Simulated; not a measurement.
**BH2− (triplet): correlated methods under varied settings at distance B1–H2 = 1.497 Å**

Aim: run BH2− (triplet) at one geometry under a spread of methods and options, and see what each costs and gives.

Method: the settings change from run to run; program: unnamed code, Gaussian basis.

16 further runs of the same task are left out: 3 for a known fault of the program, 13 that didn't finish.

## 1. The geometry

The geometry derives from a PBE0/def2-TZVPD stationary point (not a proven minimum). One bond is set to the value named and the two fragments are kept rigid.

3 atoms, charge -1, spin multiplicity 3.

Atoms are counted from 1 here; the program's logs count them from 0.

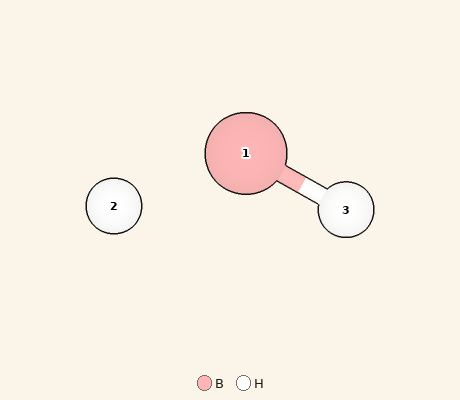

The structure; boron pink, hydrogen white; atoms are numbered from 1 in the order of the file.

## 2. MP2 on UHF/STO-3G

in.yaml

```yaml
crystal:
  periodic: [false, false, false]
  atoms:
    - {symbol: B, position_ang: [0.000000, -0.091643, 0.020413]}
    - {symbol: H, position_ang: [0.000000, 0.553507, -1.330435]}
    - {symbol: H, position_ang: [0.000000, 0.429441, 1.111486]}
basis:
  gaussian: {orbitals: STO-3G}
total_charge: -1
magnetization: {spin_polarized: true, initial_magnetization: 2}
correlation: {method: mp2, electrons: all}
```

Started as:

```
$ dft run in.yaml --threads 1 --pin off --events-out ev --progress --plain --max-ram 2393MiB
```

The program printed:

```text
Functional definition: HF
  name "HF"
  cite "Fock, Z. Phys. 61, 126 (1930) doi:10.1007/BF01340294"
  parent pbe
  exchange = exact_x
  correlation = 0
85 factors; integrals over basis functions are off by at most 1.3e-5 eV
mean field evaluation 1: about -683.0290 eV, gradient 8.3e0 eV
mean field evaluation 2: about -683.0532 eV, gradient 8.2e0 eV
mean field evaluation 4: about -684.5139 eV, gradient 1.5e0 eV
mean field evaluation 8: about -684.5951 eV, gradient 2.0e-4 eV
mean field -684.59284621 eV, -25.1583230644 hartree, gradient 1.4e-6 eV, S^2 2.019290; 0 other end points of the search recorded, 0 dependent functions left out
reference -684.59284621 eV, -25.1583230644 hartree; 5, 3 occupied and 2, 4 virtual orbitals, 85 factors
second order -0.68630281 eV of doubles, -0.00000000 eV of singles
Total energy: -685.27914901 eV, -25.1835442274 hartree
```

Wall time 0.06 s (1 thread of Arm Neoverse V2, shared host).

From the report: ⟨S²⟩ of the determinant 2.019 (pure triplet: 2.00).

## 3. CCSD on UHF/6-31++G**

Changes to in.yaml since step 2:

```diff
@@ -7,5 +7,7 @@
 basis:
-  gaussian: {orbitals: STO-3G}
+  gaussian: {orbitals: "6-31++G**", point_charges: [{charge: -0.50, position_ang: [4.892, 0.076, -0.837]}]}
 total_charge: -1
 magnetization: {spin_polarized: true, initial_magnetization: 2}
-correlation: {method: mp2, electrons: all}
+correlation: {method: ccsd, electrons: valence}
+accuracy: high
+scf: {omitted_lower_state_checks: [cluster_reference]}
```

Launched as before.

The program printed:

```text
Functional definition: HF
  name "HF"
  cite "Fock, Z. Phys. 61, 126 (1930) doi:10.1007/BF01340294"
  parent pbe
  exchange = exact_x
  correlation = 0
these checks for a lower state are left out or cut short: cluster_reference
568 factors; integrals over basis functions are off by at most 2.9e-9 eV
mean field evaluation 1: about -696.4929 eV, gradient 1.0e1 eV
mean field evaluation 2: about -696.4927 eV, gradient 1.0e1 eV
mean field evaluation 4: about -698.1798 eV, gradient 2.0e0 eV
mean field evaluation 8: about -698.2970 eV, gradient 1.9e-1 eV
mean field evaluation 16: about -698.2990 eV, gradient 3.6e-8 eV
mean field -698.29901844 eV, -25.6620156035 hartree, gradient 3.6e-8 eV, S^2 2.013463; 0 other end points of the search recorded, 0 dependent functions left out
1 core orbitals not correlated: weight in the atoms' cores, before any rotation towards them, 1.000 or more for the frozen orbitals, at most 0.000 for the correlated occupied ones
reference -698.29901844 eV, -25.6620156035 hartree; 4, 2 occupied and 26, 28 virtual orbitals, 568 factors
second order -2.17912488 eV of doubles, -0.00000000 eV of singles
cycle   1  -2.52567479 eV  change   -3.5e-1 eV  update   5.1e-2
cycle   2  -2.67457401 eV  change   -1.5e-1 eV  update   2.2e-2
cycle   3  -2.69140706 eV  change   -1.7e-2 eV  update   8.6e-3
cycle   4  -2.69234479 eV  change   -9.4e-4 eV  update   3.3e-3
cycle   5  -2.69262752 eV  change   -2.8e-4 eV  update   1.2e-3
cycle   6  -2.69268627 eV  change   -5.9e-5 eV  update   4.4e-4
cycle   7  -2.69274613 eV  change   -6.0e-5 eV  update   2.0e-4
cycle   8  -2.69276064 eV  change   -1.5e-5 eV  update   8.7e-5
cycle   9  -2.69273917 eV  change    2.1e-5 eV  update   3.0e-5
cycle  10  -2.69274516 eV  change   -6.0e-6 eV  update   1.2e-5
cycle  11  -2.69274625 eV  change   -1.1e-6 eV  update   5.6e-6
cycle  12  -2.69274798 eV  change   -1.7e-6 eV  update   2.7e-6
cycle  13  -2.69274678 eV  change    1.2e-6 eV  update   1.2e-6
cycle  14  -2.69274662 eV  change    1.6e-7 eV  update   4.9e-7
cycle  15  -2.69274662 eV  change   -2.4e-9 eV  update   2.5e-7
cycle  16  -2.69274672 eV  change   -9.4e-8 eV  update   1.3e-7
cycle  17  -2.69274675 eV  change   -3.2e-8 eV  update   5.8e-8
cycle  18  -2.69274673 eV  change    1.7e-8 eV  update   3.2e-8
cycle  19  -2.69274675 eV  change   -1.5e-8 eV  update   1.9e-8
cycle  20  -2.69274662 eV  change    1.2e-7 eV  update   6.3e-8
cycle  21  -2.69274661 eV  change    1.1e-8 eV  update   2.2e-8
cycle  22  -2.69274661 eV  change   8.0e-10 eV  update   7.7e-9
cycle  23  -2.69274661 eV  change   -1.1e-9 eV  update   2.9e-9
cycle  24  -2.69274661 eV  change  -8.7e-11 eV  update   1.1e-9
cycle  25  -2.69274661 eV  change  -3.8e-11 eV  update  4.6e-10
Total energy: -700.99176505 eV, -25.7609722162 hartree
Checks for a lower state left out: cluster_reference
```

It took 0.45 s on 1 thread of Arm Neoverse V2, shared host.

From the report: ⟨S²⟩ of the determinant 2.013 (pure triplet: 2.00); correlation -2.6927 eV; T1 0.019; largest double amplitude 0.06.

## 4. NEVPT4(SD)(2,3)/6-31++G**

in.yaml

```yaml
crystal:
  periodic: [false, false, false]
  atoms:
    - {symbol: B, position_ang: [0.000000, -0.091643, 0.020413]}
    - {symbol: H, position_ang: [0.000000, 0.553507, -1.330435]}
    - {symbol: H, position_ang: [0.000000, 0.429441, 1.111486]}
basis:
  gaussian: {orbitals: "6-31++G**"}
total_charge: -1
magnetization: {spin_polarized: false, initial_magnetization: 2}
hamiltonian: {pseudopotentials: {relativity: scalar}}
correlation: {method: fic_nevpt4_sd, electrons: outside_noble_gas, active_space: {window: {electrons: 2, orbitals: 3}}}
```

The command is unchanged.

The program printed:

```text
Functional definition: HF
  name "HF"
  cite "Fock, Z. Phys. 61, 126 (1930) doi:10.1007/BF01340294"
  parent pbe
  exchange = exact_x
  correlation = 0
281 factors; integrals over basis functions are off by at most 1.2e-3 eV
mean field evaluation 1: about -697.0736 eV, gradient 1.5e1 eV
mean field evaluation 2: about -697.0830 eV, gradient 1.5e1 eV
mean field evaluation 4: about -699.7535 eV, gradient 2.3e0 eV
mean field evaluation 8: about -699.8535 eV, gradient 2.2e-1 eV
mean field -699.85438975 eV, -25.7191744450 hartree, gradient 1.1e-6 eV, S^2 2.000000; 0 other end points of the search recorded, 0 dependent functions left out
reference -699.85438975 eV, -25.7191744450 hartree; 5, 3 occupied and 26, 28 virtual orbitals, 281 factors
state -699.85438975 eV, -25.7191744450 hartree
state -699.85438975 eV, -25.7191744450 hartree; corrected -702.60226825 eV, -25.8201571174 hartree
WARN: 1 active orbitals are nearly empty or full. The corrections depend on them more than the energy does, and are more stable in an active space without them
Total energy: -702.60226825 eV, -25.8201571174 hartree
Relativity: scalar
```

Wall time 0.33 s (1 thread of Arm Neoverse V2, shared host).

From the report: 4 determinants; active occupations 1.00, 1.00, 0.00. The report marks this result as in doubt.

## 5. CCSD on UHF/STO-3G

in.yaml

```yaml
crystal:
  periodic: [false, false, false]
  atoms:
    - {symbol: B, position_ang: [0.000000, -0.091643, 0.020413]}
    - {symbol: H, position_ang: [0.000000, 0.553507, -1.330435]}
    - {symbol: H, position_ang: [0.000000, 0.429441, 1.111486]}
basis:
  gaussian: {orbitals: STO-3G}
total_charge: -1
magnetization: {spin_polarized: true, initial_magnetization: 2}
correlation: {method: ccsd, electrons: all}
scf: {omitted_lower_state_checks: [cluster_reference]}
```

The command is unchanged.

The program printed:

```text
Functional definition: HF
  name "HF"
  cite "Fock, Z. Phys. 61, 126 (1930) doi:10.1007/BF01340294"
  parent pbe
  exchange = exact_x
  correlation = 0
these checks for a lower state are left out or cut short: cluster_reference
85 factors; integrals over basis functions are off by at most 1.3e-5 eV
mean field evaluation 1: about -683.0290 eV, gradient 8.3e0 eV
mean field evaluation 2: about -683.0532 eV, gradient 8.2e0 eV
mean field evaluation 4: about -684.5139 eV, gradient 1.5e0 eV
mean field evaluation 8: about -684.5951 eV, gradient 2.0e-4 eV
mean field -684.59284621 eV, -25.1583230644 hartree, gradient 1.4e-6 eV, S^2 2.019290; 0 other end points of the search recorded, 0 dependent functions left out
reference -684.59284621 eV, -25.1583230644 hartree; 5, 3 occupied and 2, 4 virtual orbitals, 85 factors
second order -0.68630281 eV of doubles, -0.00000000 eV of singles
cycle   1  -0.92895133 eV  change   -2.4e-1 eV  update   4.4e-2
cycle   2  -1.09682283 eV  change   -1.7e-1 eV  update   2.1e-2
cycle   3  -1.10733133 eV  change   -1.1e-2 eV  update   6.7e-3
cycle   4  -1.11496066 eV  change   -7.6e-3 eV  update   2.7e-3
cycle   5  -1.11449324 eV  change    4.7e-4 eV  update   8.4e-4
cycle   6  -1.11537546 eV  change   -8.8e-4 eV  update   2.9e-4
cycle   7  -1.11506859 eV  change    3.1e-4 eV  update   8.9e-5
cycle   8  -1.11507533 eV  change   -6.7e-6 eV  update   2.8e-5
cycle   9  -1.11510256 eV  change   -2.7e-5 eV  update   9.6e-6
cycle  10  -1.11509095 eV  change    1.2e-5 eV  update   2.5e-6
cycle  11  -1.11509068 eV  change    2.7e-7 eV  update   6.3e-7
Total energy: -685.70793689 eV, -25.1993018911 hartree
Checks for a lower state left out: cluster_reference
```

Wall time 0.06 s (1 thread of Arm Neoverse V2, shared host).

From the report: ⟨S²⟩ of the determinant 2.019 (pure triplet: 2.00); correlation -1.1151 eV; T1 0.009; largest double amplitude 0.08.

## 6. CCSDT(Q) on UHF/6-31++G**

Changes to in.yaml since step 5:

```diff
@@ -7,6 +7,5 @@
 basis:
-  gaussian: {orbitals: STO-3G}
+  gaussian: {orbitals: "6-31++G**"}
 total_charge: -1
 magnetization: {spin_polarized: true, initial_magnetization: 2}
-correlation: {method: ccsd, electrons: all}
-scf: {omitted_lower_state_checks: [cluster_reference]}
+correlation: {method: ccsdt_q, electrons: all}
```

Launched as before.

The program printed:

```text
Functional definition: HF
  name "HF"
  cite "Fock, Z. Phys. 61, 126 (1930) doi:10.1007/BF01340294"
  parent pbe
  exchange = exact_x
  correlation = 0
495 factors; integrals over basis functions are off by at most 2.0e-7 eV
mean field evaluation 1: about -697.9598 eV, gradient 1.0e1 eV
mean field evaluation 2: about -697.9593 eV, gradient 1.0e1 eV
mean field evaluation 4: about -699.6290 eV, gradient 1.9e0 eV
mean field evaluation 8: about -699.7424 eV, gradient 1.9e-1 eV
mean field evaluation 16: about -699.3901 eV, gradient 4.6e0 eV
mean field evaluation 32: about -697.9869 eV, gradient 7.0e-1 eV
mean field evaluation 64: about -697.6037 eV, gradient 1.3e-1 eV
mean field -699.74418642 eV, -25.7151245473 hartree, gradient 2.7e-6 eV, S^2 2.012977; 4 other end points of the search recorded, 0 dependent functions left out
determinant -699.74418642 eV, -25.7151245473 hartree, with singles and doubles -702.55761735 eV, -25.8185162270 hartree
determinant -698.03582828 eV, -25.6523435435 hartree, with singles and doubles -700.67040266 eV, -25.7491623663 hartree
determinant -697.60338696 eV, -25.6364516184 hartree, with singles and doubles -700.16821125 eV, -25.7307071725 hartree
reference -699.74418642 eV, -25.7151245473 hartree; 5, 3 occupied and 26, 28 virtual orbitals, 495 factors
second order -2.29885426 eV of doubles, -0.00000000 eV of singles
cycle   1  -2.64815865 eV  change   -3.5e-1 eV  update   5.6e-2
cycle   2  -2.85696019 eV  change   -2.1e-1 eV  update   2.7e-2
cycle   3  -2.90100913 eV  change   -4.4e-2 eV  update   1.2e-2
cycle   4  -2.90515087 eV  change   -4.1e-3 eV  update   5.7e-3
cycle   5  -2.90536844 eV  change   -2.2e-4 eV  update   1.8e-3
cycle   6  -2.90537174 eV  change   -3.3e-6 eV  update   8.9e-4
cycle   7  -2.90557199 eV  change   -2.0e-4 eV  update   4.1e-4
cycle   8  -2.90571557 eV  change   -1.4e-4 eV  update   2.1e-4
cycle   9  -2.90564643 eV  change    6.9e-5 eV  update   9.3e-5
cycle  10  -2.90559882 eV  change    4.8e-5 eV  update   3.7e-5
cycle  11  -2.90561891 eV  change   -2.0e-5 eV  update   1.7e-5
cycle  12  -2.90562183 eV  change   -2.9e-6 eV  update   8.9e-6
cycle  13  -2.90562747 eV  change   -5.6e-6 eV  update   4.4e-6
cycle  14  -2.90562644 eV  change    1.0e-6 eV  update   2.1e-6
cycle  15  -2.90562565 eV  change    7.9e-7 eV  update   8.8e-7
perturbative correction -0.00188823 eV, -0.0000693912 hartree
Total energy: -702.65170030 eV, -25.8219737117 hartree
```

Wall time 6 s (1 thread of Arm Neoverse V2, shared host).

From the report: ⟨S²⟩ of the determinant 2.013 (pure triplet: 2.00); correlation -2.9075 eV; T1 0.017; largest double amplitude 0.06.

## 7. All runs side by side

 † marks a result that the program doubts.

| level | correlated | functions | energy (eV) | time |
| --- | --- | --- | --- | --- |
| MP2 on UHF/STO-3G | all | 7 | -685.2791 | 0.06 s |
| CCSD on UHF/6-31++G** (beside a point charge) | valence | 31 | -700.9918 | 0.45 s |
| NEVPT4(SD)(2,3)/6-31++G** (relativity set) † | outside noble gas | 31 | -702.6023 | 0.33 s |
| CCSD on UHF/STO-3G | all | 7 | -685.7079 | 0.06 s |
| CCSDT(Q) on UHF/6-31++G** | all | 31 | -702.6517 | 6 s |

## 8. What came out

| quantity | value |
| --- | --- |
| runs | 5 |
| quickest | MP2 on UHF/STO-3G, 0.06 s |
| slowest | CCSDT(Q) on UHF/6-31++G**, 6 s |

Total energies in different bases, with other cores or another treatment of relativity can't be set against each other. CCSDT(Q) on UHF/6-31++G** took 100 times as long as MP2 on UHF/STO-3G; the jobs differ in more than the method.
